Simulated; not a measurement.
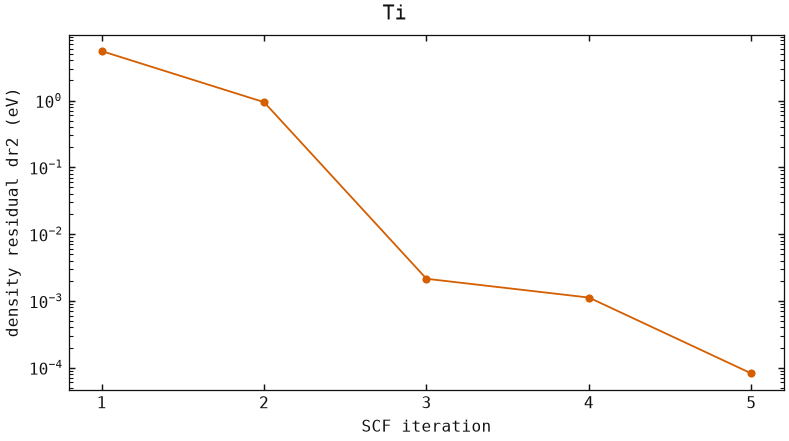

The plot shows the SCF iterations of a calculation: density residual dr2. The starting density is a sum of atomic densities corrected by a trained network.

Ti (6 atoms in the cell), run with an electronic-structure code.

```
crystal:
  lattice:
    - [2.03, -2.03, 0.0]
    - [2.03, 0.0, -2.03]
    - [8.6973502692, 8.6973502692, 8.6973502692]
  atoms:
    - { symbol: Ti, position: [0.6666666667, 0.6666666667, 0.0777859132] }
    - { symbol: Ti, position: [0.0, 0.0, 0.8558006484] }
    - { symbol: Ti, position: [0.3333333333, 0.3333333333, 0.2333888603] }
    - { symbol: Ti, position: [0.6666666667, 0.6666666667, 0.5445947543] }
    - { symbol: Ti, position: [0.0, 0.0, 0.3889918073] }
    - { symbol: Ti, position: [0.3333333333, 0.3333333333, 0.7001977014] }
  symmetry: { detect: false }
basis:
  ecutwfc: "600 eV"
kpoints:
  mp_grid: { grid: [19, 19, 4] }
hamiltonian:
  xc: pbesol
scf:
  occupations: { method: gaussian, width: 0.15 }
  n_extra_bands: 8
output:
  forces: true
  eigenvalues: true
  stress: true
```

Command:
```bash
dft run input.yaml --threads 2 --pin off --max-ram 5120MiB --backend cpu --events-out ev --progress --plain --runs-dir out
```

### Did the calculation converge?

It was still iterating, at step 5, when the time limit ended it. The residual is still falling at the last step (down to 8 × 10⁻⁵). From the first spectrum the program read the system as a metal and chose the Kerker preconditioner.

### Read the residual at the first and at the last step drawn.

It starts near 6 and ends near 8 × 10⁻⁵ eV.

Time and hardware: the run behind this (6 atoms in its input) was stopped at its time limit after 2 min of wall time on 2 threads of Arm Neoverse V1, with a peak memory of 3.4 GiB. The host was shared, and the program was a development build.
